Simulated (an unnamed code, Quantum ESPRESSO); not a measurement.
# Lattice dynamics of AgI (F-43m) in two programs, part 2 of 4

Aim: the phonon dispersion of AgI (F-43m), checked by a second program.

Quantum ESPRESSO 7.5; DFT PBE, scalar-relativistic, plane waves, PseudoDojo norm-conserving pseudopotentials.

So far. Step 2 (A probe with smearing): A gap of 1.3 eV opens on this mesh, so the crystal is taken as an insulator; the start stands at 2.0 GPa. Step 4 (Self-consistent run for the response): The cell stands at 0.087 GPa, close enough for phonons. The relaxed cell has a = 6.609 Å (conventional setting).

The database entry behind the starting cell differs from later determinations by our own check (about 0.3 % short), so it need not match the best structure at ambient conditions.

### 5. Linear response on the mesh

Linear response treats each wavevector in the unit cell, with no supercell; the 2×2×2 mesh fixes the range of the force constants to be had.

Contents of ph.in:

```
phonons
 &inputph
    prefix='x',
    outdir='./tmp',
    fildyn='x.dyn',
    tr2_ph=1.0d-18,
    epsil=.true.,
    ldisp=.true.,
    nq1=2,
    nq2=2,
    nq3=2,
 /
```

Run with:

```console
> OMP_NUM_THREADS=1 mpirun -n 4 ph.x -nk 4 -in ph.in > ph.out
```

Numbers of over 12 decimals in the logs are rounded to 6 here.

Output:

```text
[banners, grids, parts of the stress and lines that vanish by symmetry left out]
[banner, memory and clock lines left out]
Program PHONON v.7.5

     ./tmp/x.save/

     IMPORTANT: XC functional enforced from input :
     Exchange-correlation= PBE
                           (   1   4   3   4   0   0   0)
     Any further DFT definition will be discarded
     Please, verify this is what you really want

     G-vector sticks info

     Reading collected, re-writing distributed wavefunctions in ./tmp/

     Dynamical matrices for ( 2, 2, 2)  uniform grid of q-points
     (   3 q-points):
       N         xq(1)         xq(2)         xq(3)
       1   0.000000000   0.000000000   0.000000000
       2   0.500000000  -0.500000000   0.500000000
       3   0.000000000  -1.000000000   0.000000000

     Number and degeneracy of irreps per q-point
       N         xq(1)         xq(2)         xq(3)   N irreps
       1   0.000000000   0.000000000   0.000000000       2
        3   3
       2   0.500000000  -0.500000000   0.500000000       4
        1   1   2   2
       3   0.000000000  -1.000000000   0.000000000       4
        1   1   2   2

     Calculation of q =    0.0000000   0.0000000   0.0000000

     phonons

     bravais-lattice index     =            2
     lattice parameter (alat)  =      12.4892  a.u.
     unit-cell volume          =     487.0214 (a.u.)^3
     number of atoms/cell      =            2
     number of atomic types    =            2
     kinetic-energy cut-off    =      82.0000  Ry
     charge density cut-off    =     328.0000  Ry
     convergence threshold     =      1.0E-18
     beta                      =       0.7000
     number of iterations used =            4
     Exchange-correlation= PBE
                           (   1   4   3   4   0   0   0)

     celldm(1)=   12.48924  celldm(2)=    0.00000  celldm(3)=    0.00000
     celldm(4)=    0.00000  celldm(5)=    0.00000  celldm(6)=    0.00000

     crystal axes: (cart. coord. in units of alat)
               a(1) = ( -0.5000  0.0000  0.5000 )
               a(2) = (  0.0000  0.5000  0.5000 )
               a(3) = ( -0.5000  0.5000  0.0000 )

     reciprocal axes: (cart. coord. in units 2 pi/alat)
               b(1) = ( -1.0000 -1.0000  1.0000 )
               b(2) = (  1.0000  1.0000  1.0000 )
               b(3) = ( -1.0000  1.0000 -1.0000 )

     Atoms inside the unit cell:

     Cartesian axes

     site n.  atom      mass           positions (alat units)
        1  Ag    107.8682   tau(    1) = (    0.00000    0.00000    0.00000  )
        2  I     126.9045   tau(    2) = (   -0.25000    0.25000    0.25000  )

     Computing dynamical matrix for
                    q = (   0.0000000   0.0000000   0.0000000 )

     25 Sym.Ops. (with q -> -q+G )

     G cutoff = 1295.9437  (  48767 G-vectors)     FFT grid: ( 54, 54, 54)
     number of k points=    16

     PseudoPot. # 1 for Ag read from file:
     ./pseudo/Ag.upf
     Pseudo is Norm-conserving + core correction, Zval = 19.0

     PseudoPot. # 2 for I  read from file:
     ./pseudo/I.upf
     Pseudo is Norm-conserving + core correction, Zval =  7.0

     Mode symmetry, T_d (-43m)  point group:

     Electric field:
     Dielectric constant
     Born effective charges in two ways

     Atomic displacements:
     There are    2 irreducible representations

     Representation     1      3 modes -  To be done

     Representation     2      3 modes -  To be done

     Alpha used in Ewald sum =   2.8000

     Electric Fields Calculation

      thresh= 1.000E-02 alpha_mix =  0.700 |ddv_scf|^2 =  5.553E-08

      [... iterations left out ...]
      thresh= 2.312E-10 alpha_mix =  0.700 |ddv_scf|^2 =  1.084E-19

     End of electric fields calculation

          Dielectric constant in cartesian axis

          (       5.554926976      -0.000000000      -0.000000000 )
          (      -0.000000000       5.554926976       0.000000000 )
          (      -0.000000000       0.000000000       5.554926976 )

          Effective charges (d Force / dE) in cartesian axis without acoustic sum rule applied (asr)

           atom    1  Ag    Mean Z*:        1.30182
      Ex  (        1.30182       -0.00000       -0.00000 )
      Ey  (       -0.00000        1.30182        0.00000 )
      Ez  (       -0.00000        0.00000        1.30182 )
           atom    2  I     Mean Z*:       -1.33844
      Ex  (       -1.33844       -0.00000        0.00000 )
      Ey  (        0.00000       -1.33844        0.00000 )
      Ez  (       -0.00000        0.00000       -1.33844 )

          Effective charges Sum: Mean:       -0.03662
             -0.03662       -0.00000       -0.00000
             -0.00000       -0.03662        0.00000
             -0.00000        0.00000       -0.03662

          Effective charges (d Force / dE) in cartesian axis with asr applied:
           atom    1  Ag    Mean Z*:        1.32013
      E*x (        1.32013       -0.00000       -0.00000 )
      E*y (       -0.00000        1.32013        0.00000 )
      E*z (       -0.00000        0.00000        1.32013 )
           atom    2  I     Mean Z*:       -1.32013
      E*x (       -1.32013        0.00000        0.00000 )
      E*y (        0.00000       -1.32013       -0.00000 )
      E*z (        0.00000       -0.00000       -1.32013 )

     Representation #   1 modes #   1   2   3

     Self-consistent Calculation

      thresh= 1.000E-02 alpha_mix =  0.700 |ddv_scf|^2 =  3.119E-08

      [... iterations left out ...]
      thresh= 5.809E-10 alpha_mix =  0.700 |ddv_scf|^2 =  6.772E-19

     End of self-consistent calculation

     Convergence has been achieved

     Representation #   2 modes #   4   5   6

     Self-consistent Calculation

      thresh= 1.000E-02 alpha_mix =  0.700 |ddv_scf|^2 =  2.681E-06

      [... iterations left out ...]
      thresh= 3.284E-10 alpha_mix =  0.700 |ddv_scf|^2 =  8.422E-19

     End of self-consistent calculation

     Convergence has been achieved

     Number of q in the star =    1
     List of q in the star:
          1   0.000000000   0.000000000   0.000000000

          Dielectric constant in cartesian axis

          (       5.554926976      -0.000000000      -0.000000000 )
          (      -0.000000000       5.554926976       0.000000000 )
          (      -0.000000000       0.000000000       5.554926976 )

          Effective charges (d Force / dE) in cartesian axis without acoustic sum rule applied (asr)

           atom    1  Ag    Mean Z*:        1.30182
      Ex  (        1.30182       -0.00000       -0.00000 )
      Ey  (       -0.00000        1.30182        0.00000 )
      Ez  (       -0.00000        0.00000        1.30182 )
           atom    2  I     Mean Z*:       -1.33844
      Ex  (       -1.33844       -0.00000        0.00000 )
      Ey  (        0.00000       -1.33844        0.00000 )
      Ez  (       -0.00000        0.00000       -1.33844 )

          Effective charges Sum: Mean:       -0.03662
             -0.03662       -0.00000       -0.00000
             -0.00000       -0.03662        0.00000
             -0.00000        0.00000       -0.03662

          Effective charges (d Force / dE) in cartesian axis with asr applied:
           atom    1  Ag    Mean Z*:        1.32013
      E*x (        1.32013       -0.00000       -0.00000 )
      E*y (       -0.00000        1.32013        0.00000 )
      E*z (       -0.00000        0.00000        1.32013 )
           atom    2  I     Mean Z*:       -1.32013
      E*x (       -1.32013        0.00000        0.00000 )
      E*y (        0.00000       -1.32013       -0.00000 )
      E*z (        0.00000       -0.00000       -1.32013 )

          Effective charges (d P / du) in cartesian axis

           atom      1Ag
      Px  (        1.30181       -0.00000        0.00000 )
      Py  (       -0.00000        1.30181        0.00000 )
      Pz  (       -0.00000        0.00000        1.30181 )
           atom      2I
      Px  (       -1.33846        0.00000       -0.00000 )
      Py  (        0.00000       -1.33846        0.00000 )
      Pz  (       -0.00000        0.00000       -1.33846 )

     Diagonalizing the dynamical matrix

     q = (    0.000000000   0.000000000   0.000000000 )

 **************************************************************************
     freq (    1) =      -0.052871 [THz] =      -1.763578 [cm-1]
     freq (    2) =      -0.052871 [THz] =      -1.763578 [cm-1]
     freq (    3) =      -0.052871 [THz] =      -1.763578 [cm-1]
     freq (    4) =       2.713475 [THz] =      90.511780 [cm-1]
     freq (    5) =       2.713475 [THz] =      90.511780 [cm-1]
     freq (    6) =       2.713475 [THz] =      90.511780 [cm-1]
 **************************************************************************

     Mode symmetry, T_d (-43m)  point group:

     freq (   1-   3) =         -1.8  [cm-1]   --> T_2  G_15 P_4   I+R
     freq (   4-   6) =         90.5  [cm-1]   --> T_2  G_15 P_4   I+R

     Calculation of q =    0.5000000  -0.5000000   0.5000000
     [... set-up and bands at k+q left out ...]

     Mode symmetry, C_3v (3m)   point group:

     Atomic displacements:
     There are    4 irreducible representations

     Representation     1      1 modes -  To be done

     Representation     2      1 modes -  To be done

     Representation     3      2 modes -  To be done

     Representation     4      2 modes -  To be done

     Message from routine init_vloc:
     Interpolation table for Vloc re-allocated

     Alpha used in Ewald sum =   2.8000

     Representation #   1 mode #   1

     Self-consistent Calculation

      thresh= 1.000E-02 alpha_mix =  0.700 |ddv_scf|^2 =  1.933E-04

      [... iterations left out ...]
      thresh= 2.083E-10 alpha_mix =  0.700 |ddv_scf|^2 =  4.830E-19

     End of self-consistent calculation

     Convergence has been achieved

     Representation #   2 mode #   2

     Self-consistent Calculation

[...]
[... iterations left out ...]
[...]
End of self-consistent calculation

     Convergence has been achieved

     Representation #   3 modes #   3   4

     Self-consistent Calculation

[...]
[... iterations left out ...]
[...]
End of self-consistent calculation

     Convergence has been achieved

     Representation #   4 modes #   5   6

     Self-consistent Calculation

[...]
[... iterations left out ...]
[...]
End of self-consistent calculation

     Convergence has been achieved

     Number of q in the star =    4
     List of q in the star:
          1   0.500000000  -0.500000000   0.500000000
          2  -0.500000000   0.500000000   0.500000000
          3   0.500000000   0.500000000  -0.500000000
          4  -0.500000000  -0.500000000  -0.500000000

     Diagonalizing the dynamical matrix

     q = (    0.500000000  -0.500000000   0.500000000 )

 **************************************************************************
     freq (    1) =       0.621824 [THz] =      20.741824 [cm-1]
     freq (    2) =       0.621824 [THz] =      20.741824 [cm-1]
     freq (    3) =       2.152147 [THz] =      71.787881 [cm-1]
     freq (    4) =       2.922946 [THz] =      97.498970 [cm-1]
     freq (    5) =       2.922946 [THz] =      97.498970 [cm-1]
     freq (    6) =       3.298120 [THz] =     110.013458 [cm-1]
 **************************************************************************

     Mode symmetry, C_3v (3m)   point group:

     freq (   1-   2) =         20.7  [cm-1]   --> E    L_3
     freq (   3-   3) =         71.8  [cm-1]   --> A_1  L_1
     freq (   4-   5) =         97.5  [cm-1]   --> E    L_3
     freq (   6-   6) =        110.0  [cm-1]   --> A_1  L_1

     Calculation of q =    0.0000000  -1.0000000   0.0000000
     [... set-up and bands at k+q left out ...]

     Mode symmetry, D_2d (-42m) point group:

     Atomic displacements:
     There are    4 irreducible representations

     Representation     1      1 modes -  To be done

     Representation     2      1 modes -  To be done

     Representation     3      2 modes -  To be done

     Representation     4      2 modes -  To be done

     Alpha used in Ewald sum =   2.8000

     Representation #   1 mode #   1

     Self-consistent Calculation

[...]
[... iterations left out ...]
[...]
End of self-consistent calculation

     Convergence has been achieved

     Representation #   2 mode #   2

     Self-consistent Calculation

[...]
[... iterations left out ...]
[...]
End of self-consistent calculation

     Convergence has been achieved

     Representation #   3 modes #   3   4

     Self-consistent Calculation

      thresh= 1.000E-02 alpha_mix =  0.700 |ddv_scf|^2 =  2.342E-07

      [... iterations left out ...]
      thresh= 1.461E-10 alpha_mix =  0.700 |ddv_scf|^2 =  2.713E-19

     End of self-consistent calculation

     Convergence has been achieved

     Representation #   4 modes #   5   6

     Self-consistent Calculation

      thresh= 1.000E-02 alpha_mix =  0.700 |ddv_scf|^2 =  9.753E-06

      [... iterations left out ...]
      thresh= 2.828E-10 alpha_mix =  0.700 |ddv_scf|^2 =  5.359E-19

     End of self-consistent calculation

     Convergence has been achieved

     Number of q in the star =    3
     List of q in the star:
          1   0.000000000  -1.000000000   0.000000000
          2   0.000000000   0.000000000  -1.000000000
          3  -1.000000000   0.000000000   0.000000000

     Diagonalizing the dynamical matrix

     q = (    0.000000000  -1.000000000   0.000000000 )

 **************************************************************************
     freq (    1) =       0.779210 [THz] =      25.991654 [cm-1]
     freq (    2) =       0.779210 [THz] =      25.991654 [cm-1]
     freq (    3) =       2.499406 [THz] =      83.371214 [cm-1]
     freq (    4) =       3.019063 [THz] =     100.705097 [cm-1]
     freq (    5) =       3.161247 [THz] =     105.447847 [cm-1]
     freq (    6) =       3.161247 [THz] =     105.447847 [cm-1]
 **************************************************************************

     Mode symmetry, D_2d (-42m) point group:

     freq (   1-   2) =         26.0  [cm-1]   --> E    X_5  W_3
     freq (   3-   3) =         83.4  [cm-1]   --> B_2  X_3  W_2
     freq (   4-   4) =        100.7  [cm-1]   --> A_1  X_1  W_1
     freq (   5-   6) =        105.4  [cm-1]   --> E    X_5  W_3
```

Numbers from this step:

```yaml
miss_of_the_charge_sum_rule: 0.03662 e
largest_acoustic_frequency_at_the_zone_centre_before_the_sum_rule: -1.76 cm⁻¹
highest_optical_zone_centre_mode_no_lo_to_term: 90.51 cm⁻¹
lowest_optical_zone_centre_mode: 90.51 cm⁻¹
mean_high_frequency_dielectric_constant: 5.555
largest_born_charge_in_size_third_of_the_trace: 1.338 e
lowest_mode_on_the_q_mesh_acoustic_ones_at_the_zone_centre_apart: 20.74 cm⁻¹
```

Frequencies (cm⁻¹) at each irreducible wavevector; negative means imaginary. Frequencies by wavevector:

```
q (fractions)  star  mode 1  mode 2  mode 3  mode 4  mode 5  mode 6
        0 0 0     1   -1.76   -1.76   -1.76   90.51   90.51   90.51
     0 0 -0.5     4   20.74   20.74   71.79    97.5    97.5     110
  0 -0.5 -0.5     3   25.99   25.99   83.37   100.7   105.5   105.5
```

Born charge (rows field, columns displacement), before the sum rule (e), principal values of the symmetric part by kind of site:

```
atom  atoms with these values    low  middle   high   mean
 Ag1                        1   1.30    1.30   1.30   1.30
  I2                        1  -1.34   -1.34  -1.34  -1.34
```

In full for I2:

```
-1.34  0.00  0.00
 0.00 -1.34  0.00
 0.00  0.00 -1.34
```

High-frequency dielectric tensor:

```
5.55 0.00 0.00
0.00 5.55 0.00
0.00 0.00 5.55
```

The acoustic modes at Γ come out as far as 1.8 cm⁻¹ from zero, where they should vanish, a small numerical error; the Born charges miss their sum rule by 0.037 e, which is fair.

### 6. Force constants in real space

The dynamical matrices of the mesh are Fourier-transformed to force constants in real space, after the long-range dipole part is taken out.

Contents of q2r.in:

```
 &input
    fildyn='x.dyn',
    zasr='crystal',
    flfrc='x.fc',
 /
```

Run with:

```console
> q2r.x < q2r.in > q2r.out
```

Output:

```text
[banners, grids, parts of the stress and lines that vanish by symmetry left out]
[banner, memory and clock lines left out]
Program Q2R v.7.5

  reading grid info from file x.dyn0

  reading force constants from file x.dyn1
 macroscopic fields = T
   5.55493  -0.00000  -0.00000
  -0.00000   5.55493   0.00000
[...]
na=            1
[...]
na=            2
[...]
0.00000  -1.33844   0.00000
  -0.00000   0.00000  -1.33844
  Norm of the difference between old and new effective charges:    0.044851
  alpha Ewald:    3.951048
  nqs=            1
 q=   0.00000000  0.00000000  0.00000000
  reading force constants from file x.dyn2
  alpha Ewald:    3.951048
  nqs=            4
 q=   0.50000000 -0.50000000  0.50000000
[...]
reading force constants from file x.dyn3
  alpha Ewald:    3.951048
  nqs=            3
[...]
q=   0.00000000  0.00000000 -1.00000000
 q=  -1.00000000  0.00000000  0.00000000

      q-space grid ok, #points =    8

      fft-check success (sum of imaginary terms < 10^-12)
```

### 7. Dispersion

From the force constants any wavevector is cheap; points of the mesh come back as solved, but for the sum rule and, in polar crystals, the LO-TO term at Γ; the rest is interpolation.

Contents of matdyn.in:

```
 &input
    asr='crystal',
    flfrc='x.fc',
    flfrq='x.freq',
    flvec='x.modes',
    q_in_band_form=.true.,
    q_in_cryst_coord=.true.,
 /
8
  0.0000000   0.0000000   0.0000000  12  ! GAMMA
 -0.0000000   0.5000000   0.5000000  12  ! X
 -0.0000000   0.6250000   0.3750000   1  ! U
 -0.3750000   0.3750000  -0.0000000  12  ! K
  0.0000000   0.0000000   0.0000000  12  ! GAMMA
 -0.0000000   0.5000000  -0.0000000  12  ! L
 -0.2500000   0.5000000   0.2500000  12  ! W
 -0.0000000   0.5000000   0.5000000   1  ! X
```

Run with:

```console
> matdyn.x -in matdyn.in > matdyn.out
```

Output:

```text
[banner, memory and clock lines left out]
Program MATDYN v.7.5

 mass for atomic type   1 not given; uses mass from file x.fc
 mass for atomic type   2 not given; uses mass from file x.fc
 Norm of the difference between old and new effective charges:    1.095e-17

 Norm of the difference between old and new force-constants:   2.08205e-05
```

Numbers from this step:

| Property | Result |
| --- | --- |
| lowest frequency on the path | 0 cm⁻¹ |

Matdyn.x, sum rule crystal. The phonon branches at the labelled points (cm⁻¹):

```
    point  branch 1  branch 2  branch 3  branch 4  branch 5  branch 6
        Γ         0         0         0        90        90       109
        X        26        26        83       101       105       105
        U        25        42        75        97       103       111
jump to K        25        42        75        97       103       111
        Γ         0         0         0        90        90       109
        L        21        21        72        98        98       110
        W        34        40        74        94       108       109
        X        26        26        83       101       105       105
```

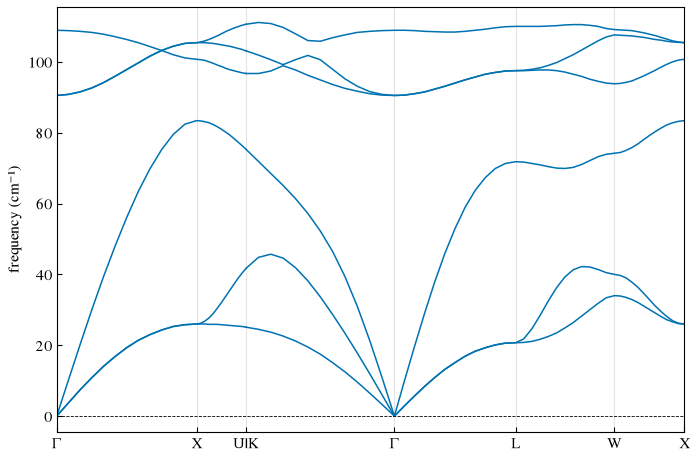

Phonon branches along the path.

All branches are real along the path.

[end of part 2 of 4]

[Host names and launcher messages were left out of these logs when they were recorded.]

[Logs are printed without paths, hosts, clocks, repeated set-up lines and the standing remarks that a program may print on its own settings, such as how far it seeks lower states.]

[Hosts, paths, dates, database ids (printed as entryN), source tags and the programs' standing remarks are cut or masked in the printed files.]
